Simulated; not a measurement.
# The cluster Li3Br4: geometry, orbitals and charge

Aim: characterise the cluster Li3Br4 as a doublet: its structure, frontier levels and distribution of charge and spin.

The runs use an electronic-structure code, Gaussian basis; UKS PBE0-D4/def2-TZVP.

Levels to be run: a search for the lowest solution at PBE-D4/def2-SVP; a single point at PBE0-D4/def2-TZVP.

11 further runs of the same task are left out: 8 that didn't finish, 3 set aside as unsound or not needed.

### 1 The relaxed structure

The doublet was relaxed beforehand with r2SCAN-D4/def2-SVP. At that level it is the lowest of the isomers that a small search found.

7 atoms, charge 0, spin multiplicity 2.

Atoms are counted from 1 here; the program's logs count them from 0.

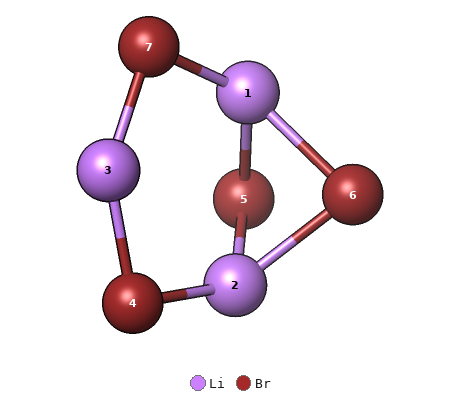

The geometry (lithium purple, bromine red); atoms are numbered from 1 in the order of the file.

Bonds by kind at the end (by distance):

| bond | count | shortest (Å) | longest (Å) |
| --- | --- | --- | --- |
| Br–Li | 8 | 2.349 | 2.565 |

### 2 Searching for the lowest solution, PBE-D4/def2-SVP

start.molden holds the orbitals of an earlier run on this state, given as this run's starting guess.

The input, in.yaml:

```yaml
crystal:
  periodic: [false, false, false]
  atoms:
    - {symbol: Li, position_ang: [1.627114, 0.179127, -0.797157]}
    - {symbol: Li, position_ang: [-0.536625, -0.688833, 1.596884]}
    - {symbol: Li, position_ang: [-1.751261, 0.818888, -1.285789]}
    - {symbol: Br, position_ang: [-2.621176, -0.036362, 0.722394]}
    - {symbol: Br, position_ang: [1.369564, -2.013013, 0.508942]}
    - {symbol: Br, position_ang: [1.655573, 0.636176, 1.725604]}
    - {symbol: Br, position_ang: [0.256800, 1.104018, -2.470878]}
basis:
  gaussian: {orbitals: def2-SVP, initial_orbitals: start.molden}
magnetization: {spin_polarized: true, initial_magnetization: 1}
hamiltonian: {xc: pbe, dispersion: d4}
output: {orbitals: {seedname: orbitals}}
```

Started as:

```sh
$ dft run in.yaml --threads 4 --pin off --events-out ev --progress --plain --max-ram 4787MiB
```

Standard output:

```text
Functional definition: PBE
  name "PBE"
  cite "Perdew, Burke & Ernzerhof, Phys. Rev. Lett. 77, 3865 (1996) doi:10.1103/PhysRevLett.77.3865"
  parent pbe
  parameter kappa = 0.804
  parameter beta = 0.06672455060314922
  exchange = pbe_x(kappa = kappa, mu = beta*pi^2/3)
  correlation = pbe_c(beta = beta)
1788 factors; their error is unknown
mean field evaluation 1: about -280721.6398 eV, gradient 5.9e1 eV
mean field evaluation 2: about -280727.5528 eV, gradient 6.6e0 eV
mean field evaluation 4: about -280730.5354 eV, gradient 3.6e0 eV
mean field evaluation 8: about -280730.4380 eV, gradient 3.7e-4 eV
mean field evaluation 16: about -280729.8029 eV, gradient 1.2e1 eV
mean field evaluation 32: about -280730.4380 eV, gradient 9.4e-6 eV
mean field evaluation 64: about -280728.9756 eV, gradient 2.5e0 eV
mean field -280730.43799376 eV, -10316.6533103454 hartree, gradient 1.3e-5 eV, S^2 0.751139; 8 other end points of the search recorded, 0 dependent functions left out
reference -280730.43811352 eV, -10316.6533147467 hartree; 75, 74 occupied and 80, 81 virtual orbitals, 1788 factors
Total energy: -280730.68314453 eV, -10316.6623194701 hartree
```

Wall time 16 s (4 threads of Arm Neoverse V1, shared host).

Report: HOMO -6.41 eV, LUMO -5.94 eV (over both spins); ⟨S²⟩ 0.751 (pure: 0.75).

### 3 Single point, PBE0-D4/def2-TZVP

Edit in.yaml of step 2 so:

```diff
@@ -11,5 +11,6 @@
 basis:
-  gaussian: {orbitals: def2-SVP, initial_orbitals: start.molden}
+  gaussian: {orbitals: def2-TZVP, initial_orbitals: start.molden}
 magnetization: {spin_polarized: true, initial_magnetization: 1}
-hamiltonian: {xc: pbe, dispersion: d4}
+hamiltonian: {xc: pbe0, dispersion: d4}
+scf: {omitted_lower_state_checks: [starts]}
 output: {orbitals: {seedname: orbitals}}
```

Same command.

Standard output (excerpt; [...] marks lines left out):

```text
Functional definition: PBE0
  name "PBE0"
  cite "Adamo & Barone, J. Chem. Phys. 110, 6158 (1999) doi:10.1063/1.478522"
  cite "Perdew, Burke & Ernzerhof, Phys. Rev. Lett. 77, 3865 (1996) doi:10.1103/PhysRevLett.77.3865"
  parent pbe
[...]
1744 factors; integrals over basis functions are off by at most 7.6e-4 eV
[...]
mean field -280774.81950115 eV, -10318.2843006591 hartree, gradient 2.3e-5 eV, S^2 0.754346; 0 other end points of the search recorded, 0 dependent functions left out
reference -280774.81953528 eV, -10318.2843019134 hartree; 75, 74 occupied and 159, 160 virtual orbitals, 1744 factors
Total energy: -280775.04147088 eV, -10318.2924578962 hartree
Checks for a lower state left out: starts
```

Run time: 19 s. Hardware: 4 threads of Arm Neoverse V1, shared host; peak memory 1.1 GiB.

HOMO -7.86 eV, LUMO -5.24 eV (over both spins); ⟨S²⟩ 0.754 (pure: 0.75).

Mulliken charges, from this run's orbitals:

| atom | value (e) |
| --- | --- |
| Li1 | 0.72 |
| Li2 | 0.72 |
| Li3 | 0.76 |
| Br4 | -0.73 |
| Br5 | -0.36 |
| Br6 | -0.36 |
| Br7 | -0.73 |

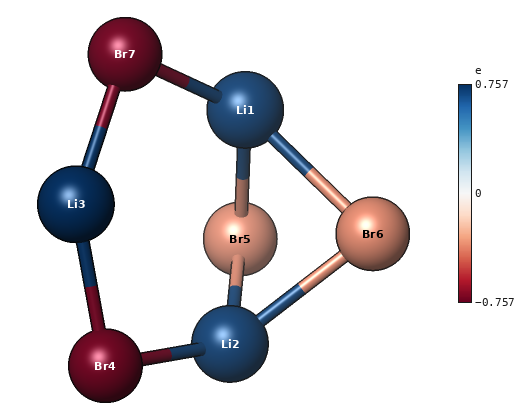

Mulliken charges, from this run's orbitals, as colours on the atoms.

Mulliken spin populations:

| atom | value (e) |
| --- | --- |
| Li1 | -0.01 |
| Li2 | -0.01 |
| Li3 | 0.00 |
| Br4 | 0.00 |
| Br5 | 0.51 |
| Br6 | 0.51 |
| Br7 | 0.00 |

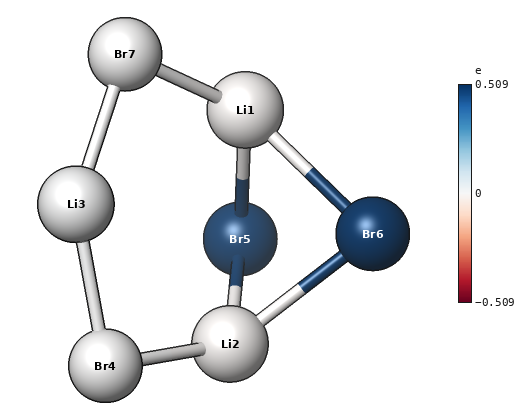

Mulliken spin populations, as colours on the atoms.

Largest Mayer bond orders: Br5–Br6 0.50; Li1–Br7 0.27; Li2–Br4 0.27; Li3–Br4 0.24; Li3–Br7 0.24.

### 4 Results

| quantity | value |
| --- | --- |
| point group | C2v |
| commonest bond | Br–Li, 8 of mean length 2.458 Å |
| HOMO, LUMO at PBE0-D4/def2-TZVP (over both spins) | -7.86, -5.24 eV |
| ⟨S²⟩ | 0.754 |

**Reading.** No usable vibrations, so a minimum isn't proven. Whether this spin is the lowest isn't tested here.
